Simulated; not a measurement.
**Geometry relaxation, with input and output: In2O3 (part 1 of 2)**

- system: In2O3 (10 atoms in the cell)
- method: DFT, r2SCAN, plane-wave PAW, default files, scalar-relativistic, no spin polarisation

The structure derives from an entry of the Crystallography Open Database. It belongs to a series of runs on one base structure; here: functional r2SCAN, ions relaxed at fixed cell.

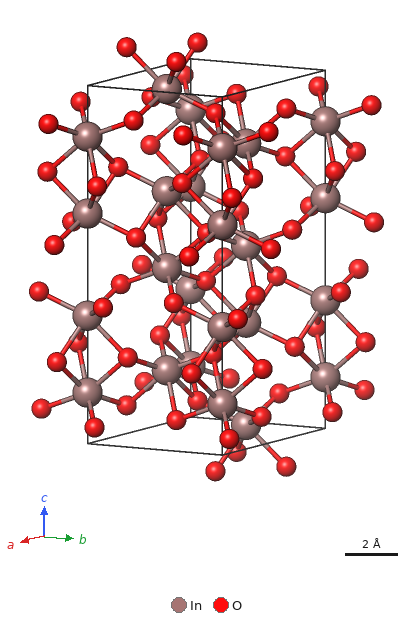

Figure 1. The starting structure (ball-and-stick view of the cell 3 times as large as that of the calculation, set on its symmetry axes, seen at an oblique angle; bonded neighbours outside the cell are drawn too).

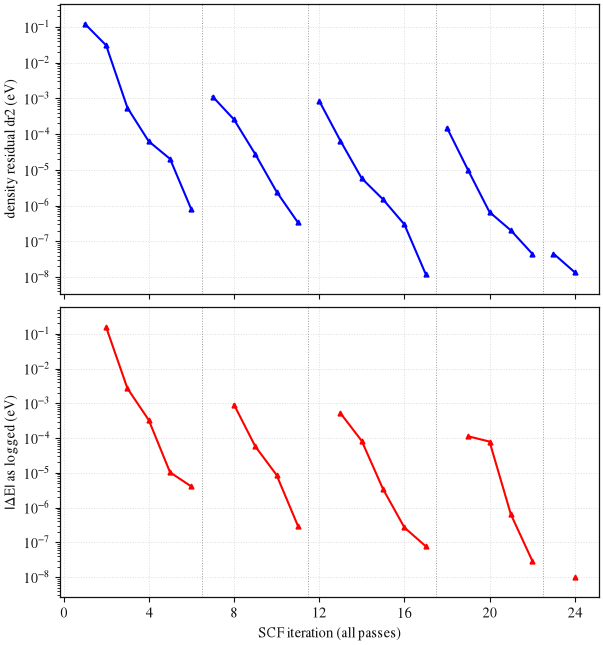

Figure 2. Convergence of the self-consistent field: density residual dr2 and size of the energy change against the SCF iteration. Dotted lines part the SCF passes that the log prints in full.

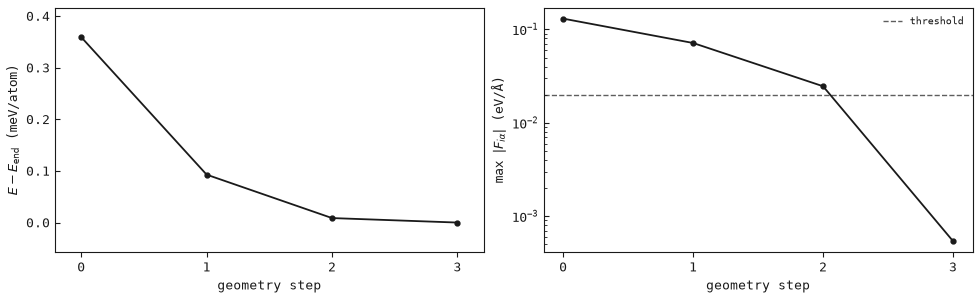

Figure 3. Progress of the relaxation, step by step (the first geometry is step 0 here and step 1 in the log). The energy falls by 0.4 meV per atom in 3 geometry steps. The largest force component goes from 0.13 to 0.00054 eV/Å. The largest moves, 0.008 Å, are those of O5, O6, O7, O8, O9 and O10. By element the largest moves are O 0.008 Å, In 0.002 Å. The cell doesn't change. Among the contacts that change: In1–O5 2.258 → 2.251 Å, In1–O10 2.116 → 2.122 Å. The space group stays R-3c (No. 167). (Atoms are counted from 1 in the order of the input.)

The input that produced these results follows, with the program's output.

The input
```yaml
crystal:
  lattice:
    - [2.7435, 1.5839604635, 4.8366666667]
    - [-2.7435, 1.5839604635, 4.8366666667]
    - [0.0, -3.167920927, 4.8366666667]
  atoms:
    - { symbol: In, position: [0.35731, 0.35731, 0.35731] }
    - { symbol: In, position: [0.14269, 0.14269, 0.14269] }
    - { symbol: In, position: [0.64269, 0.64269, 0.64269] }
    - { symbol: In, position: [0.85731, 0.85731, 0.85731] }
    - { symbol: O, position: [0.548, 0.952, 0.25] }
    - { symbol: O, position: [0.25, 0.548, 0.952] }
    - { symbol: O, position: [0.952, 0.25, 0.548] }
    - { symbol: O, position: [0.452, 0.048, 0.75] }
    - { symbol: O, position: [0.75, 0.452, 0.048] }
    - { symbol: O, position: [0.048, 0.75, 0.452] }
kpoints:
  mp_grid: { grid: [6, 6, 6] }
scf:
  occupations: { method: fermi_dirac, width: 0.01 }
hamiltonian:
  xc: r2scan
  pseudopotentials: { kind: paw }
output:
  forces: true
  stress: true
  populations: true
  efg:
    quadrupole_moments_barn: { In: 0.772, O: -0.02558 }
    contact_densities: true
relax:
  f_tol: 0.02
  max_steps: 60
```

Run as:
```bash
dft run input.yaml --threads 1 --pin off --max-ram 3072MiB --backend cpu --events-out ev --progress --plain --runs-dir out
```

Output
```
Warning: output.stress: scf.convergence.dr2_threshold = 1e-7 eV (the SCF's general default) is looser than the 1e-9 eV advised for a printed stress (1e-10 eV for each atom of the cell: 10). What an SCF threshold leaves in a stress goes as its square root, and in the free energy as the threshold itself, and one threshold admits the most on a small cell: of the crystals measured, under no hybrid functional and no lock of the moments, on runs that ended without the residual-converged pass, on stresses that held no estimate of that error, the worst erred by over 100 MPa in a component at 1e-7 eV an atom and by under 5 at 1e-10. Every solve of this run answers to scf.convergence.dr2_threshold, and the tensor of one is reported: a single SCF on the reported geometry and on this run's grids (its basis.xc_grid and basis.ecutrho_ratio typed), with scf.convergence.dr2_threshold at 1e-9 eV or tighter, prints it and tightens no other solve. Else set scf.convergence.dr2_threshold to 1e-9 eV or tighter. The threshold is an SCF's pass mark: one that does not reach it within its budget of iterations ends unconverged, or closes short of it on a stop that the run arms, and scf.convergence.dr2_threshold's page says what that costs each kind of run
In: output.efg is read without spin–orbit coupling, which moves field gradients at and beside such atoms by some per cent and up to a factor of two; PAW files take it under magnetization.noncollinear and magnetization.spin_orbit
Engine: dft, aarch64-unknown-linux-gnu
Pseudopotentials: kind: paw
Pseudopotential: In, paw, valence charge 13, recommended cutoff 500 eV (meta_gga), In.paw
Pseudopotential: O, paw, valence charge 6, recommended cutoff 500 eV (meta_gga), O.paw
Functional definition: r2SCAN
  parameter k0 = 0.174
  parameter k1 = 0.065
  parameter a1 = 4.9479
  exchange = r2scan_x(k0 = k0, k1 = k1, a1 = a1)
  correlation = r2scan_c
Crystal: 10 atoms, lattice volume = 126.109 Å³
Basis set: ecut = 500 eV, 3227 PW (Γ), exchange–correlation on 180×180×180 points (64 copies of the dense FFT grid, shifted against one another)
Bands: 54, of which v1, the nominal top of the filled ones, is band 44 counted from 1 (43 counted from 0)
Symmetry: 12 space group operations
Space group: R-3c (ITA 167), of the structure as read, at distance tolerance 5.0e-5 Å
k-points: 32 of 216
Non-local potential: In, projectors of the file, l = 0: 2, l = 1: 2, l = 2: 2, l = 3: 2
Non-local potential: O, projectors of the file, l = 0: 2, l = 1: 2, l = 2: 1
PAW form: soft (Blöchl's): semilocal exchange-correlation on the pseudo side does not see the compensation charge
PAW frozen core: In, regenerated for the run's functional (the file was generated under x = pbe(κ = 0.804, μ = 0.2195149727645171), c = pbe(β = 0.06672455060314922))
PAW frozen core: O, regenerated for the run's functional (the file was generated under x = pbe(κ = 0.804, μ = 0.2195149727645171), c = pbe(β = 0.06672455060314922))
PAW one-centre angular grid: In, 590 points (default); XC on 289 of its mesh's 2783 points in the sphere
PAW one-centre angular grid: O, 302 points (default); XC on 160 Gauss nodes
Initial density: superposition of atomic densities (neutral atoms: chi_scale 0, normalization atom), corrected by the library's trained network
Initial wavefunctions: pseudopotential atomic-orbital guess
Functional: x = r2scan, c = r2scan; τ floored in thin density (d = 2e-4 eV/Å³)
SCF iter   1: F=—  HF=-25861.303050 eV  |F-HF|=—  |Δ(HF+E_count)|=         —  Δρ=1.17e-2  dr2=1.23e-1  dr2_τ=3.46e-1  ethr=1.77e-3  ⟨swp⟩=6.2  Hψ=7120  notcnv=0  defer=3
preconditioner: auto → Resta (q_TF=auto, 2.569 Å⁻¹)  ε∞=4.2  [insulator: Δε(μ)=1.935 eV  Ē_g=17.473 eV  σ=0.010 eV  W_gap=1.00  n_scr=32 (ndim 8)  ℏωp=31.0 eV  f_vac=0.020  D(μ)=0.00/eV (n_scr^D=0)  ε∞_Penn≈4.2]
SCF iter   2: F=—  HF=-25861.459049 eV  |F-HF|=—  |Δ(HF+E_count)|=   1.56e-1  Δρ=6.40e-3  dr2=3.07e-2  dr2_τ=1.97e-3  ethr=1.40e-4  ⟨swp⟩=2.8  Hψ=3650  notcnv=0  defer=152
SCF iter   3: F=—  HF=-25861.456353 eV  |F-HF|=—  |Δ(HF+E_count)|=   2.70e-3  Δρ=9.55e-4  dr2=5.49e-4  dr2_τ=9.45e-5  ethr=3.49e-5  ⟨swp⟩=2.8  Hψ=2804  notcnv=0  defer=152
SCF iter   4: F=—  HF=-25861.456685 eV  |F-HF|=—  |Δ(HF+E_count)|=   3.32e-4  Δρ=2.11e-4  dr2=6.32e-5  dr2_τ=3.25e-6  ethr=6.24e-7  ⟨swp⟩=2.0  Hψ=2315  notcnv=0  defer=152
SCF iter   5: F=—  HF=-25861.456696 eV  |F-HF|=—  |Δ(HF+E_count)|=   1.04e-5  Δρ=1.47e-4  dr2=2.04e-5  dr2_τ=2.69e-6  ethr=7.19e-8  ⟨swp⟩=2.0  Hψ=2984  notcnv=0  defer=152
SCF iter   6: F=-25861.456691 eV  HF=-25861.456692 eV  |F-HF|=2.20e-7  |Δ(HF+E_count)|=   4.06e-6  Δρ=2.51e-5  dr2=7.87e-7  dr2_τ=2.51e-8  ethr=1.14e-8  ⟨swp⟩=4.0  Hψ=5248  notcnv=0
SCF 1 converged in 6 iterations: F = -25861.456691 eV  dr2 = 7.87e-7
  greatest PAW one-centre occupation: 0.990 electrons in one spin orbital (limit 2), on the In atom at site 3 (counted from 0), in its partial waves of l = 2
relax step   1: F+E_penalty+E_count = -25861.45669147 eV  Δ(F+E_penalty+E_count) = +0.000e0 eV  max|allowed force component| = 1.305e-1 eV/Å  Δτ_max = 0.0000 Å  (6 SCF iters, dr2 threshold 1.00e-5 eV, accepted)
Initial density: handed on by an earlier stage of this run
Initial wavefunctions: those handed on with the density
iter 1 solved again at ethr=1.31e-6 eV; its pass at ethr=3.10e-3 eV (dr2=1.15e-3 eV) is discarded
SCF iter   1: F=—  HF=-25861.458360 eV  |F-HF|=—  |Δ(HF+E_count)|=         —  Δρ=1.39e-3  dr2=1.13e-3  dr2_τ=2.89e-2  ethr=1.31e-6  ⟨swp⟩=2.0  Hψ=5143  notcnv=0  defer=158
preconditioner: auto → Resta (q_TF=auto, 2.569 Å⁻¹)  ε∞=4.2  [insulator: Δε(μ)=1.868 eV  Ē_g=17.377 eV  σ=0.010 eV  W_gap=1.00  n_scr=32 (ndim 8)  ℏωp=31.0 eV  f_vac=0.020  D(μ)=0.00/eV (n_scr^D=0)  ε∞_Penn≈4.2]
SCF iter   2: F=—  HF=-25861.459287 eV  |F-HF|=—  |Δ(HF+E_count)|=   9.27e-4  Δρ=6.22e-4  dr2=2.59e-4  dr2_τ=2.64e-5  ethr=1.29e-6  ⟨swp⟩=2.0  Hψ=3141  notcnv=0  defer=158
SCF iter   3: F=—  HF=-25861.459345 eV  |F-HF|=—  |Δ(HF+E_count)|=   5.81e-5  Δρ=1.82e-4  dr2=2.77e-5  dr2_τ=5.03e-6  ethr=2.95e-7  ⟨swp⟩=2.2  Hψ=2986  notcnv=0  defer=158
SCF iter   4: F=—  HF=-25861.459354 eV  |F-HF|=—  |Δ(HF+E_count)|=   8.73e-6  Δρ=4.95e-5  dr2=2.47e-6  dr2_τ=3.66e-7  ethr=3.15e-8  ⟨swp⟩=2.2  Hψ=2882  notcnv=0  defer=158
SCF iter   5: F=-25861.459354 eV  HF=-25861.459354 eV  |F-HF|=5.92e-8  |Δ(HF+E_count)|=   3.03e-7  Δρ=1.77e-5  dr2=3.41e-7  dr2_τ=4.61e-8  ethr=1.21e-9  ⟨swp⟩=4.9  Hψ=5473  notcnv=0
SCF 2 converged in 5 iterations: F = -25861.459354 eV  dr2 = 3.41e-7
relax step   2: F+E_penalty+E_count = -25861.45935408 eV  Δ(F+E_penalty+E_count) = -2.663e-3 eV  max|allowed force component| = 7.156e-2 eV/Å  Δτ_max = 0.0105 Å  (5 SCF iters, dr2 threshold 1.06e-6 eV, accepted)
SCF iter   1: F=—  HF=-25861.459585 eV  |F-HF|=—  |Δ(HF+E_count)|=         —  Δρ=9.80e-4  dr2=8.63e-4  dr2_τ=3.03e-3  ethr=1.85e-6  ⟨swp⟩=3.6  Hψ=4391  notcnv=0  defer=158
preconditioner: auto → Resta (q_TF=auto, 2.569 Å⁻¹)  ε∞=4.2  [insulator: Δε(μ)=1.882 eV  Ē_g=17.386 eV  σ=0.010 eV  W_gap=1.00  n_scr=32 (ndim 8)  ℏωp=31.0 eV  f_vac=0.021  D(μ)=0.00/eV (n_scr^D=0)  ε∞_Penn≈4.2]
SCF iter   2: F=—  HF=-25861.460109 eV  |F-HF|=—  |Δ(HF+E_count)|=   5.23e-4  Δρ=3.29e-4  dr2=6.53e-5  dr2_τ=1.14e-5  ethr=9.81e-7  ⟨swp⟩=2.1  Hψ=3398  notcnv=0  defer=158
SCF iter   3: F=—  HF=-25861.460192 eV  |F-HF|=—  |Δ(HF+E_count)|=   8.31e-5  Δρ=9.20e-5  dr2=5.82e-6  dr2_τ=6.40e-7  ethr=7.43e-8  ⟨swp⟩=2.0  Hψ=2210  notcnv=0  defer=158
SCF iter   4: F=—  HF=-25861.460195 eV  |F-HF|=—  |Δ(HF+E_count)|=   3.42e-6  Δρ=2.98e-5  dr2=1.50e-6  dr2_τ=1.34e-7  ethr=6.61e-9  ⟨swp⟩=2.0  Hψ=2931  notcnv=0  defer=158
SCF iter   5: F=—  HF=-25861.460195 eV  |F-HF|=—  |Δ(HF+E_count)|=   2.70e-7  Δρ=1.03e-5  dr2=3.00e-7  dr2_τ=8.59e-9  ethr=1.70e-9  ⟨swp⟩=2.0  Hψ=2107  notcnv=0  defer=158
SCF iter   6: F=-25861.460195 eV  HF=-25861.460195 eV  |F-HF|=3.94e-9  |Δ(HF+E_count)|=   7.78e-8  Δρ=3.05e-6  dr2=1.23e-8  dr2_τ=6.73e-10  ethr=1.14e-10  ⟨swp⟩=4.0  Hψ=5889  notcnv=0
SCF 3 converged in 6 iterations: F = -25861.460195 eV  dr2 = 1.23e-8
relax step   3: F+E_penalty+E_count = -25861.46019471 eV  Δ(F+E_penalty+E_count) = -8.406e-4 eV  max|allowed force component| = 2.463e-2 eV/Å  Δτ_max = 0.0045 Å  (6 SCF iters, accepted)
SCF iter   1: F=—  HF=-25861.460090 eV  |F-HF|=—  |Δ(HF+E_count)|=         —  Δρ=3.94e-4  dr2=1.52e-4  dr2_τ=3.58e-4  ethr=1.25e-6  ⟨swp⟩=2.8  Hψ=3873  notcnv=0  defer=158
preconditioner: auto → Resta (q_TF=auto, 2.569 Å⁻¹)  ε∞=4.2  [insulator: Δε(μ)=1.882 eV  Ē_g=17.389 eV  σ=0.010 eV  W_gap=1.00  n_scr=32 (ndim 8)  ℏωp=31.0 eV  f_vac=0.021  D(μ)=0.00/eV (n_scr^D=0)  ε∞_Penn≈4.2]
SCF iter   2: F=—  HF=-25861.460202 eV  |F-HF|=—  |Δ(HF+E_count)|=   1.13e-4  Δρ=1.23e-4  dr2=9.68e-6  dr2_τ=1.99e-6  ethr=1.73e-7  ⟨swp⟩=2.0  Hψ=2942  notcnv=0  defer=158
SCF iter   3: F=—  HF=-25861.460282 eV  |F-HF|=—  |Δ(HF+E_count)|=   7.95e-5  Δρ=3.23e-5  dr2=6.59e-7  dr2_τ=7.01e-8  ethr=1.10e-8  ⟨swp⟩=2.0  Hψ=2252  notcnv=0  defer=158
SCF iter   4: F=—  HF=-25861.460283 eV  |F-HF|=—  |Δ(HF+E_count)|=   6.43e-7  Δρ=1.07e-5  dr2=2.04e-7  dr2_τ=1.58e-8  ethr=1.14e-10  ⟨swp⟩=4.9  Hψ=6463  notcnv=0
SCF iter   5: F=-25861.460282 eV  HF=-25861.460282 eV  |F-HF|=2.67e-8  |Δ(HF+E_count)|=   3.01e-8  Δρ=4.22e-6  dr2=4.56e-8  dr2_τ=1.26e-9  ethr=1.14e-10  ⟨swp⟩=4.0  Hψ=5246  notcnv=0
SCF 4 converged in 5 iterations: F = -25861.460282 eV  dr2 = 4.56e-8
relax step   4: F+E_penalty+E_count = -25861.46028247 eV  Δ(F+E_penalty+E_count) = -8.776e-5 eV  max|allowed force component| = 5.408e-4 eV/Å  Δτ_max = 0.0018 Å  (5 SCF iters, accepted)
NSCF: frozen V_eff on 32 k-points
the band table was solved once a step of the walk had ended and its energy, with any forces and stress, was formed, with the checks that follow a solve (8075 applications of the Hamiltonian). They found nothing against the state; the energy, forces and stress were not computed again (output.eigenvalues in the input reference)
iter 1 solved again at ethr=5.18e-11 eV; its pass at ethr=3.10e-3 eV (dr2=4.56e-8 eV) is discarded
```

Timing: the run behind this (10 atoms in its input) needed 3.6 min (wall time) on one thread of Arm Neoverse N1, with a peak memory of 0.99 GiB. The host was shared, so the time is rough. The program was a development build.
